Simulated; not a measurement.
# CoCl+ (sextet): one geometry, many settings

Aim: run CoCl+ (sextet) at one geometry under a spread of methods and options, and see what each costs and gives.

The runs use an electronic-structure code, Gaussian basis; the settings change from run to run.

18 further runs of the same task are left out: 6 that didn't finish, 12 set aside as unsound or not needed.

### Step 1. What is computed

The geometry is a PBE0/def2-TZVP stationary point (not a proven minimum) of the parent state, kept for this charge and spin.

2 atoms, charge 1, spin multiplicity 6.

Atoms are counted from 1 here; the program's logs count them from 0.

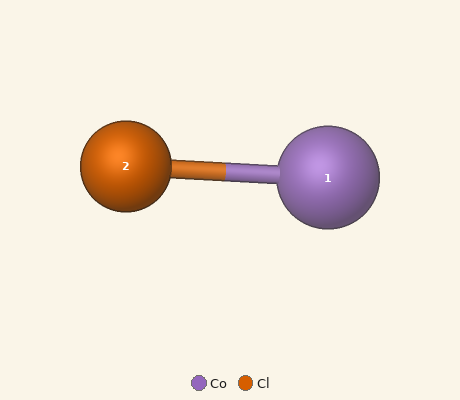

The geometry (cobalt purple, chlorine orange); atoms are numbered from 1 in the order of the file.

### Step 2. BCCD(T)/6-31G

Contents of in.yaml:

```yaml
crystal:
  periodic: [false, false, false]
  atoms:
    - {symbol: Co, position_ang: [0.000000, 0.000000, 0.000000]}
    - {symbol: Cl, position_ang: [0.000000, 0.000000, 2.172600]}
basis:
  gaussian: {orbitals: 6-31G}
total_charge: 1
magnetization: {spin_polarized: true, initial_magnetization: 5}
hamiltonian: {xc: {name: B3LYP}}
correlation: {method: bccd_t, electrons: outside_noble_gas}
```

On the command line:

```console
$ dft run in.yaml --threads 1 --pin off --events-out ev --progress --plain --max-ram 2393MiB
```

What it wrote (excerpt; [...] marks lines left out):

```text
Functional definition: B3LYP
  name "B3LYP"
  cite "Stephens, Devlin, Chabalowski & Frisch, J. Phys. Chem. 98, 11623 (1994) doi:10.1021/j100096a001"
  cite "Becke, Phys. Rev. A 38, 3098 (1988) doi:10.1103/PhysRevA.38.3098"
  cite "Lee, Yang & Parr, Phys. Rev. B 37, 785 (1988) doi:10.1103/PhysRevB.37.785"
  cite "Vosko, Wilk & Nusair, Can. J. Phys. 58, 1200 (1980) doi:10.1139/p80-159"
[...]
419 factors; integrals over basis functions are off by at most 4.0e-4 eV
[...]
mean field -50133.95426246 eV, -1842.3888371308 hartree, gradient 2.9e-6 eV, S^2 8.753046; 6 other end points of the search recorded, 0 dependent functions left out
14 core orbitals not correlated: weight in the atoms' cores, before any rotation towards them, 1.000 or more for the frozen orbitals, at most 0.000 for the correlated occupied ones
reference -50077.02327854 eV, -1840.2966620608 hartree; 10, 5 occupied and 18, 23 virtual orbitals, 419 factors
second order -4.92383131 eV of doubles, -0.66751445 eV of singles
cycle   1  -4.85638055 eV  change   -2.2e-1 eV  update   6.5e-2
[...]
cycle  25  -5.21213997 eV  change   -1.7e-7 eV  update   5.6e-6
perturbative correction -0.16087146 eV, -0.0059119173 hartree
WARN: these amplitudes may be one of several solutions (largest doubles amplitude 0.14, level shift 6.75 eV)
Total energy: -50082.39628997 eV, -1840.4941165890 hartree
```

It took 23 s on 1 thread of AMD EPYC, shared host.

From the report: ⟨S²⟩ of the determinant 8.753 (pure sextet: 8.75); correlation -5.3730 eV; largest double amplitude 0.14. The report flags that the cluster equations may have other roots.

### Step 3. NEVPT2(5,8)/6-31G

Contents of in.yaml:

```yaml
crystal:
  periodic: [false, false, false]
  atoms:
    - {symbol: Co, position_ang: [0.000000, 0.000000, 0.000000]}
    - {symbol: Cl, position_ang: [0.000000, 0.000000, 2.172600]}
basis:
  gaussian: {orbitals: 6-31G}
total_charge: 1
magnetization: {spin_polarized: false, initial_magnetization: 5}
correlation: {method: sc_nevpt2, electrons: outside_noble_gas, active_space: {window: {electrons: 5, orbitals: 8}}}
```

Launched as before.

What it wrote (excerpt; [...] marks lines left out):

```text
Functional definition: HF
  name "HF"
  cite "Fock, Z. Phys. 61, 126 (1930) doi:10.1007/BF01340294"
  parent pbe
[...]
419 factors; integrals over basis functions are off by at most 4.0e-4 eV
[...]
mean field -50078.82918037 eV, -1840.3630277290 hartree, gradient 6.8e-6 eV, S^2 8.750000; 38 other end points of the search recorded, 0 dependent functions left out
reference -50078.82822466 eV, -1840.3629926072 hartree; 24, 19 occupied and 18, 23 virtual orbitals, 419 factors
state -50079.10531716 eV, -1840.3731755688 hartree
state -50079.10531716 eV, -1840.3731755688 hartree; corrected -50081.95335072 eV, -1840.4778388719 hartree
state -50077.25556169 eV, -1840.3051983092 hartree
state -50077.25556169 eV, -1840.3051983092 hartree; corrected -50080.57208166 eV, -1840.4270781699 hartree
state -50079.10531716 eV, -1840.3731755688 hartree; corrected -50081.95335072 eV, -1840.4778388719 hartree
Total energy: -50081.95335072 eV, -1840.4778388719 hartree
```

Run time: 2.2 min. Hardware: 1 thread of AMD EPYC, shared host.

From the report: 56 determinants; active occupations 1.00, 1.00, 1.00, 1.00, 1.00, 0.00, 0.00, 0.00.

### Step 4. CCSDT on UHF/def2-SVP

Contents of in.yaml:

```yaml
crystal:
  periodic: [false, false, false]
  atoms:
    - {symbol: Co, position_ang: [0.000000, 0.000000, 0.000000]}
    - {symbol: Cl, position_ang: [0.000000, 0.000000, 2.172600]}
basis:
  gaussian: {orbitals: def2-SVP}
total_charge: 1
magnetization: {spin_polarized: true, initial_magnetization: 5}
correlation: {method: ccsdt, electrons: outside_noble_gas, diis_vectors: 12}
scf: {lower_state_search: light}
```

Same command.

What it wrote (excerpt; [...] marks lines left out):

```text
Functional definition: HF
  name "HF"
  cite "Fock, Z. Phys. 61, 126 (1930) doi:10.1007/BF01340294"
  parent pbe
[...]
823 factors; integrals over basis functions are off by at most 2.6e-7 eV
[...]
mean field -50076.21695652 eV, -1840.2670302733 hartree, gradient 2.1e-6 eV, S^2 8.759315; 44 other end points of the search recorded, 0 dependent functions left out
determinant -50076.21695652 eV, -1840.2670302733 hartree, with singles and doubles -50083.27880564 eV, -1840.5265484416 hartree
determinant -50076.21268201 eV, -1840.2668731879 hartree, with singles and doubles -50083.28878242 eV, -1840.5269150814 hartree
determinant -50076.20597399 eV, -1840.2666266727 hartree, with singles and doubles -50083.25114268 eV, -1840.5255318466 hartree
determinant -50076.01671856 eV, -1840.2596716638 hartree, with singles and doubles -50082.98399347 eV, -1840.5157142940 hartree
[...]
determinant -50075.85429725 eV, -1840.2537027907 hartree, with singles and doubles -50082.83975304 eV, -1840.5104135560 hartree
determinant -50075.85135023 eV, -1840.2535944897 hartree, with singles and doubles -50083.17375869 eV, -1840.5226880373 hartree
determinant -50075.75624525 eV, -1840.2500994463 hartree, with singles and doubles -50083.02501434 eV, -1840.5172217832 hartree
determinant -50075.62496522 eV, -1840.2452749940 hartree, with singles and doubles -50082.79800333 eV, -1840.5088792825 hartree
14 core orbitals not correlated: weight in the atoms' cores, before any rotation towards them, 1.000 or more for the frozen orbitals, at most 0.000 for the correlated occupied ones
reference -50076.21268201 eV, -1840.2668731879 hartree; 10, 5 occupied and 25, 30 virtual orbitals, 823 factors
second order -6.49300247 eV of doubles, -0.00000000 eV of singles
cycle   1  -6.84181664 eV  change   -3.5e-1 eV  update   6.8e-2
[...]
cycle  54  -7.37613533 eV  change   -2.1e-7 eV  update   1.8e-7
Total energy: -50083.58881734 eV, -1840.5379411616 hartree
```

Run time: 7.2 min. Hardware: 1 thread of AMD EPYC, shared host; peak memory 0.28 GiB.

From the report: ⟨S²⟩ of the determinant 8.759 (pure sextet: 8.75); correlation -7.3761 eV; T1 0.052; largest double amplitude 0.22.

### Step 5. The runs in one table

 † marks a result that the program doubts.

```
                              level         correlated  functions  energy (eV)     time
BCCD(T)/6-31G (on B3LYP orbitals) †  outside noble gas         42  -50082.3963     23 s
                  NEVPT2(5,8)/6-31G  outside noble gas         42  -50081.9534  2.2 min
              CCSDT on UHF/def2-SVP  outside noble gas         49  -50083.5888  7.2 min
```

### Step 6. What came out

```
quantity                                      value
    runs                                          3
quickest  BCCD(T)/6-31G (on B3LYP orbitals) †, 23 s
 slowest             CCSDT on UHF/def2-SVP, 7.2 min
```

Total energies in different bases, with other cores or another treatment of relativity can't be set against each other. CCSDT on UHF/def2-SVP took 19 times as long as BCCD(T)/6-31G (on B3LYP orbitals) †; the jobs differ in more than the method.
